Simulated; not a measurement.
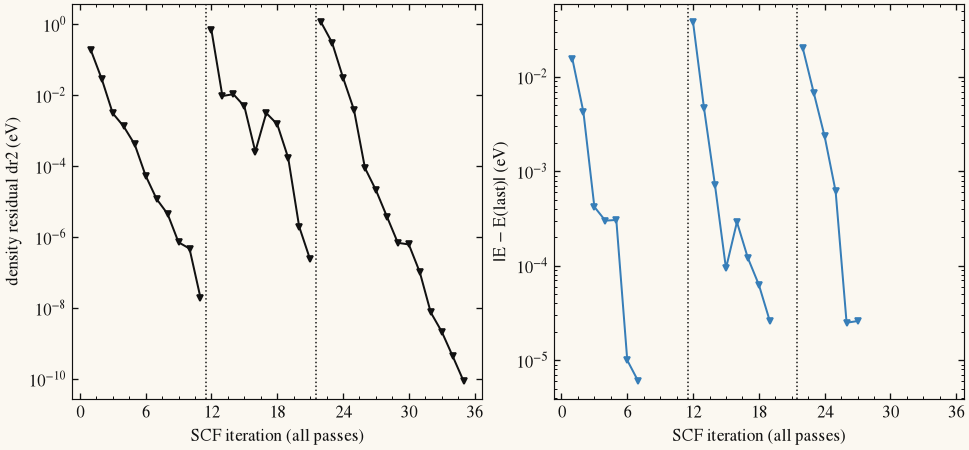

The plot shows the SCF iterations of a calculation: density residual dr2, distance of the Harris–Foulkes energy from its last value in each pass. Each stretch between dotted lines is the SCF of one geometry step of a relaxation. Energy differences below 3 × 10⁻⁶ eV aren't drawn. The starting density is a sum of atomic densities corrected by a trained network.

YbNb2W3 (6 atoms in the cell), run with an electronic-structure code.

```
crystal:
  lattice:
    - [2.8590088788, -4.8329652705, 0.0]
    - [2.8590088788, 4.8329652705, 0.0]
    - [0.0, 0.0, 4.3716298702]
  atoms:
    - { symbol: Yb, position: [0.5, 0.5, 0.0] }
    - { symbol: Nb, position: [0.0, 0.5, 0.5] }
    - { symbol: Nb, position: [0.5, 0.0, 0.5] }
    - { symbol: W, position: [0.1622340996, 0.8377659004, 0.0] }
    - { symbol: W, position: [0.8377659004, 0.1622340996, 0.0] }
    - { symbol: W, position: [0.0, 0.0, 0.5] }
  symmetry: { detect: false }
kpoints:
  mp_grid: { grid: [8, 8, 8] }
hamiltonian:
  xc: revpbe
scf:
  occupations: { method: gaussian, width: 0.1 }
output:
  forces: true
  eigenvalues: true
  stress: true
relax:
  adjacent_minimum: "off"
  f_tol: 0.01
  max_steps: 80
  cell: { stress_tol: 0.05 }
```

Command:
```bash
dft run input.yaml --threads 1 --pin off --max-ram 2560MiB --backend cpu --events-out ev --progress --plain --runs-dir out
```

How did this run end?

Answer. It was still iterating, at step 35, when the time limit ended it. There are 3 passes, of 11, 10 and 14 iterations. In pass 3, the residual is still falling at the last step (down to 9 × 10⁻¹¹).

The run behind this (6 atoms in its input) was stopped at its time limit after 6.8 min of wall time on one thread of AMD EPYC 9R14 (Zen 4), with a peak memory of 1.4 GiB. The host was shared with other jobs. The program was a development build.
